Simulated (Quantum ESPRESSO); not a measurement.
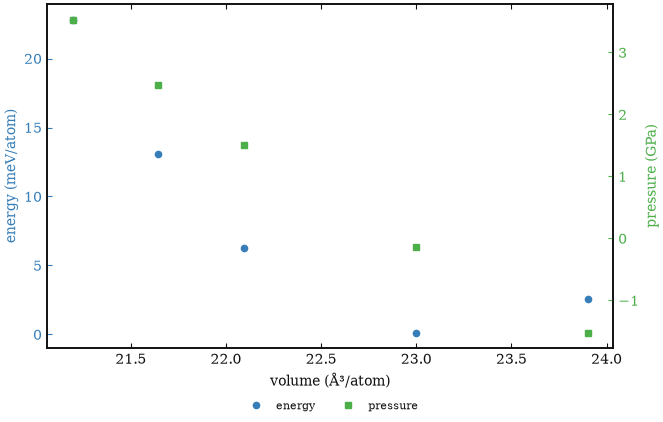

The picture above shows the energy and pressure against volume for Mg, space group P6_3/mmc (No. 194).

Cell as given: a = 3.177 Å, b = 3.177 Å, c = 10.319 Å, α = 90.00°, β = 90.00°, γ = 120.00°; 4 atoms.

Method: plane-wave DFT, no spin polarisation; energies at scaled volumes of the given cell, shape and fractions fixed, counted from the fit's minimum, third-order Birch-Murnaghan fit (Quantum ESPRESSO 7.5). Level: r2SCAN.

k mesh 6×6×2; occupations Fermi–Dirac; smearing width 0.05 eV; potentials SG15 PBE 1.2; wave cutoff 952.4 eV; density cutoff 3810 eV.

The points at volume 22.55 Å³/atom and 23.45 Å³/atom are left out of the plot. What values does the calculation give there?

```tsv
volume (Å³/atom)	energy (meV/atom)	pressure (GPa)
22.55	2.09	0.65
23.45	0.37	-0.86
```

Note: coarse k mesh; potentials made for another functional; shape and atomic fractions are frozen while scaling, which makes layered, chain and framework solids too stiff.

Run time: the r2SCAN equation of state behind this (4 atoms in its input) took 27 min of wall time on 2 MPI ranks of Arm Neoverse V1. Launch command: `OMP_NUM_THREADS=1 mpirun -n 2 pw.x -nk 2 -in pw.in > pw.out`. The host was shared with other jobs, which can slow a run.
